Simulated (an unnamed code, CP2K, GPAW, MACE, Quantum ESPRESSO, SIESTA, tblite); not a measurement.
**How far do other methods lie from plane waves? CsCl-type VRu, displaced supercell (54 atoms)**

One geometry of CsCl-type VRu, displaced supercell (54 atoms) is solved by several programs and methods. How far do their forces lie from a plane-wave PBE run?

Results are calculated, not measured.

**1. The cell**

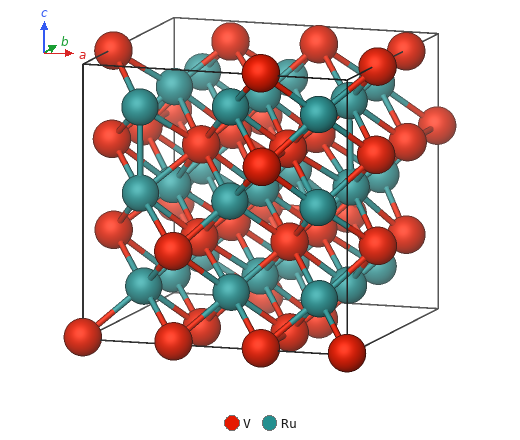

The cell (vanadium red, ruthenium teal). Some periodic images of atoms are drawn too.

The cell holds 54 atoms (27 V and 27 Ru), with edges of 8.97, 8.97 and 8.97 Å. Recipe: CsCl-type VRu (a = 2.99 Å), 3 x 3 x 3 conventional cells; every coordinate displaced by a Gaussian of 0.02 Å. Then every atom was moved at random, 0.05 Å r.m.s. a Cartesian component. The density is 9.44 g/cm³.

**2. The reference input**

Quantum ESPRESSO 7.5: Kohn-Sham DFT, PBE, SSSP efficiency 1.3.0 pseudopotentials, plane waves. Its input, pw.in:

```
&control
  calculation = 'scf'
  pseudo_dir = './pseudo'
  outdir = './tmp'
  disk_io = 'none'
  tprnfor = .true.
  tstress = .true.
/
&system
  ibrav = 0
  nat = 54
  ntyp = 2
  ecutwfc = 45
  ecutrho = 360
  nosym = .true.
  occupations = 'smearing'
  smearing = 'fd'
  degauss = 0.003675
/
&electrons
  conv_thr = 2.7e-07
  electron_maxstep = 100
  mixing_beta = 0.2
  mixing_mode = 'local-TF'
  diagonalization = 'david'
/
ATOMIC_SPECIES
V 50.941 V.upf
Ru 101.070 Ru.upf
CELL_PARAMETERS angstrom
8.97000 0.00000 0.00000
0.00000 8.97000 0.00000
0.00000 0.00000 8.97000
ATOMIC_POSITIONS crystal
V 0.99768 0.00534 0.00619
Ru 0.17504 0.15985 0.17595
V 0.00681 0.99484 0.32963
Ru 0.15971 0.16767 0.51197
[... 48 atom lines left out ...]
V 0.65282 0.66989 0.67138
Ru 0.82612 0.82613 0.84035
K_POINTS gamma
```

```console
$ OMP_NUM_THREADS=1 mpirun -np 4 pw.x -in pw.in > output.txt
```

It took 1.8 min on 4 MPI ranks of Arm Neoverse V2, shared host; peak memory 1.9 GiB.

It converged with an r.m.s. force component of 0.55 eV/Å and a pressure of 5.1 GPa.

**3. What was run beside it**

- CP2K 2026.2: Gaussian basis with GTH pseudopotentials and a plane-wave density; labels give functional, basis (MOLOPT sets; SR short-range, UZH the newer set with its own potentials), grid cutoff/relative cutoff and solver (OT: orbital transformation; TRS4, TC2, SIGN: linear-scaling purification with its sparsity filter), or its built-in tight binding.
- MACE: machine-learned potential, published weights.
- SIESTA 5.4.2: numerical atomic orbitals, whose automatically made sets are far from complete, with PseudoDojo norm-conserving potentials that we converted to its format (checked against plane waves on the same files for H, C, O, Si, Ge and Ca alone); labels give functional, basis size, energy shift and mesh cutoff.
- tblite 0.8.0: extended tight binding, driven from Python.

All use the same cell and atoms, and the electronic-structure runs the same k-mesh.

**4. All runs compared**

Differences are against the reference: forces as r.m.s. over components, share as that over the reference's r.m.s. force, slope as the fitted ratio of a run's forces to the reference's.

| run | Δ force, r.m.s. (meV/Å) | share (%) | slope | Δ pressure (GPa) | cores | CPU time | memory (GiB) |
| --- | --- | --- | --- | --- | --- | --- | --- |
| reference | - | - | - | - | 4 | 7.1 min | 1.9 |
| CP2K PBE, DZVP-MOLOPT-SR, 400/50 Ry, diagonalisation (coarse) | 18.0 | 3.28 | 1.001 | -0.0424 | 4 | - | - |
| CP2K PBE, DZVP-MOLOPT-SR, 800/50 Ry, diagonalisation | 11.0 | 2.00 | 1.001 | -0.038 | 4 | - | - |
| CP2K PBE, SZV-MOLOPT-SR, 800/50 Ry, diagonalisation (coarse) | 139 | 25.4 | 0.922 | 10.1 | 2 | - | - |
| CP2K TPSS, PBE potentials, DZVP-MOLOPT-SR, 800/50 Ry, diagonalisation | 26.8 | 4.88 | 1.029 | -4.72 | 4 | - | - |
| MACE MP-0b2 small potential | 318 | 58.0 | 0.456 | 2.38 | 1 | - | - |
| MACE MP-0b3 medium potential | 245 | 44.6 | 0.664 | 2.76 | 1 | - | - |
| MACE MPA-0 medium potential | 215 | 39.1 | 0.800 | 0.209 | 1 | - | - |
| SIESTA PBE, DZP, shift 0.01 Ry, mesh 500 Ry | 51.0 | 9.28 | 1.071 | -1.98 | 2 | - | - |
| SIESTA PBE, SZP, shift 0.01 Ry, mesh 500 Ry (coarse) | 64.6 | 11.8 | 1.016 | 5.80 | 2 | - | - |
| tblite GFN1-xTB | 299 | 54.4 | 0.515 | -14.2 | 1 | - | - |

Rows marked coarse were listed beforehand as settings not expected to be converged; some can still land near the reference.

Runs without a result: GPAW PBE, LCAO dzp, h 0.2 Å (cut off at its time limit); CP2K GFN1-xTB, diagonalisation (not converged); GPAW LDA, LCAO dzp, h 0.2 Å (cut off at its time limit); GPAW PBE, LCAO szp(dzp), h 0.2 Å (cut off at its time limit); GPAW PBE, LCAO dzp, h 0.22 Å (cut off at its time limit).

CPU time is summed over cores on shared hosts, so it is rough.

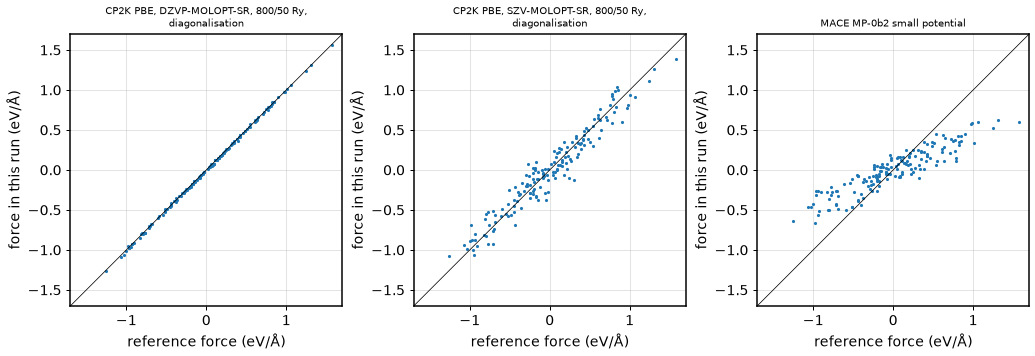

Force components against those of the reference; the line marks equality.

**5. Findings**

Forces lie from 2.0 % (CP2K PBE, DZVP-MOLOPT-SR, 800/50 Ry, diagonalisation) to 58 % (MACE MP-0b2 small potential) of the reference's r.m.s. force of 0.55 eV/Å away from it. The PBE runs in local orbitals, coarse settings apart, differ by 2.0 % (CP2K PBE, DZVP-MOLOPT-SR, 800/50 Ry, diagonalisation) to 9.3 % (SIESTA PBE, DZP, shift 0.01 Ry, mesh 500 Ry); basis, grid and potentials can all enter. Tight binding differs by 54 % (tblite GFN1-xTB); it is another model, with fitted parameters of its own, and the xTB methods hold dispersion. Machine-learned potentials differ by 39 % (MACE MPA-0 medium potential) to 58 % (MACE MP-0b2 small potential); they were trained on other programs' data. Among those trained on PBE data the slope goes as low as 0.46, which softening far from their training structures can give, though the reference's k-sampling is untested too.

Rows with another functional or a dispersion term differ by 4.9 % (CP2K TPSS, PBE potentials, DZVP-MOLOPT-SR, 800/50 Ry, diagonalisation), which mixes the change of model with differences of basis and potentials, some of them made for another functional. Runs with settings chosen to be coarse differ by 3.3 % (CP2K PBE, DZVP-MOLOPT-SR, 400/50 Ry, diagonalisation) to 25 % (CP2K PBE, SZV-MOLOPT-SR, 800/50 Ry, diagonalisation), their programs' other errors included. From CP2K PBE, DZVP-MOLOPT-SR, 400/50 Ry, diagonalisation to the finer CP2K PBE, DZVP-MOLOPT-SR, 800/50 Ry, diagonalisation the share falls from 3.3 to 2.0 %. Pressures at PBE, coarse settings apart, lie -1.98 to -0.04 GPa from the reference's.

Caveats: Periodic xTB results under one method name differ between programs and library versions. The reference's pressure holds the uncorrected Pulay stress of its 45 Ry basis, so small pressure differences may be the reference's own error. The electron count is odd in these runs, and they have no spin polarisation, so the unpaired electron is spread evenly over both spins. Machine-learned potentials mimic data converged in k, so the reference's own k-point error enters their differences. The electron count is odd and the run has no spin polarisation, so levels at the top are partly filled by construction. The electronic-structure runs sample only Γ, in a cell whose shortest periodic width is 9 Å, which is coarse for a cell with partly filled levels. The reference's pressure of 5.1 GPa reflects the volume that the recipe set, positions that aren't this level's minimum and the coarse k-sampling. CP2K warns in some runs that its smearing reaches the highest orbitals computed, so too few empty orbitals were added. Spin–orbit coupling is left out. Where levels are smeared, the DFT runs use Fermi–Dirac occupations at 580 K (0.05 eV), and energies are free energies. The atoms were displaced at random, and shares hang on the size of the forces that this gives. The reference's cutoffs and mesh weren't converged further here.

[Logs are printed without paths, hosts, clocks, repeated set-up lines and the standing remarks that a program may print on its own settings, such as how far it seeks lower states.]

[Hosts, paths, dates, database ids (printed as entryN), source tags and the programs' standing remarks are cut or masked in the printed files.]

[Cells were taken only where this reference lay near another plane-wave run.]
